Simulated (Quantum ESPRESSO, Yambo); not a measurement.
BaS (Fm-3m), treated twice.

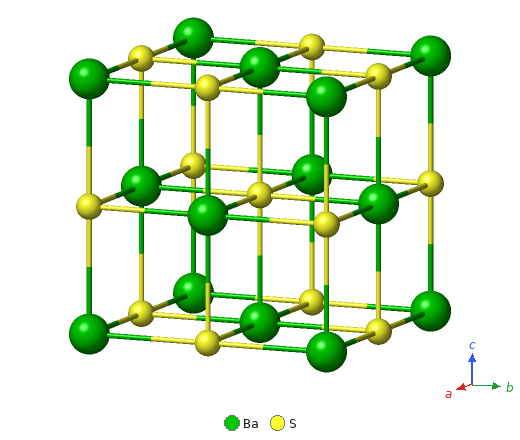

The structure (barium green, sulfur yellow). Some periodic images of atoms are drawn too.

```cif
data_structure
_symmetry_space_group_name_H-M 'P 1'
_symmetry_Int_Tables_number 1
_cell_length_a 4.5166
_cell_length_b 4.5166
_cell_length_c 4.5166
_cell_angle_alpha 60.000
_cell_angle_beta 60.000
_cell_angle_gamma 60.000
_cell_volume 65.15
loop_
_atom_site_label
_atom_site_type_symbol
_atom_site_fract_x
_atom_site_fract_y
_atom_site_fract_z
_atom_site_occupancy
Ba1 Ba 0.00000 0.00000 0.00000 1
S2 S 0.50000 0.50000 0.50000 1
```

The cell and positions come from the Crystallography Open Database and are kept as given unless a step says otherwise. Spin-orbit coupling is left out unless a run names it.

The first (Yambo, G0W0 on PBE, norm-conserving files, 4×4×4 mesh, 178 bands, screening to 176.9 eV, Godby-Needs plasmon pole) moved the gap on the mesh from 2.15 eV to 3.58 eV.

What gap does the second give (Yambo, G0W0 on PBE with spin-orbit coupling, norm-conserving files, 4×4×4 mesh, 136 bands, screening to 108.8 eV, Godby-Needs plasmon pole)?

3.35 eV, that is −0.23 eV from the first. Spin-orbit coupling splits the edge states.

In the G0W0 run levels were corrected at 2 k points alone, so a gap called «on the mesh» is the least over those, and an edge elsewhere would be missed.

Wall times in the study that this comes from, which may hold more runs than are used here (BaS, 2 atoms, cutoff 40 Ry), on shared hosts:

| program | run | level | k-mesh | bands | hardware | wall time |
| --- | --- | --- | --- | --- | --- | --- |
| Quantum ESPRESSO's pw.x | SCF | PBE | 6×6×6 | – | 4 MPI ranks of Arm Neoverse V1 | 3 s |
| Quantum ESPRESSO's pw.x | states at fixed density | PBE | 4×4×4 | 178 | 4 MPI ranks of Arm Neoverse V1 | 8.9 s |
| Quantum ESPRESSO's pw.x | SCF | PBE, spin-orbit | 6×6×6 | – | 4 MPI ranks of Arm Neoverse V1 | 10 s |
| Quantum ESPRESSO's pw.x | states at fixed density | PBE, spin-orbit | 4×4×4 | 356 | 4 MPI ranks of Arm Neoverse V1 | 52 s |

Each time is that of one step. Some steps read the files of earlier runs, which need not all be listed here.

[Paths, hosts, dates, memory and timing lines, banners, echoed tables and standing remarks are left out of the program output.]

[Logs are printed without paths, hosts, clocks, repeated set-up lines and the standing remarks that a program may print on its own settings, such as how far it seeks lower states.]

[Runs of the session that timed out or met a known fault of the program may be left out.]

[Hosts, paths, dates, database ids (printed as entryN), source tags and the programs' standing remarks are cut or masked in the printed files.]

[This study's Quantum ESPRESSO runs used version 7.5.]
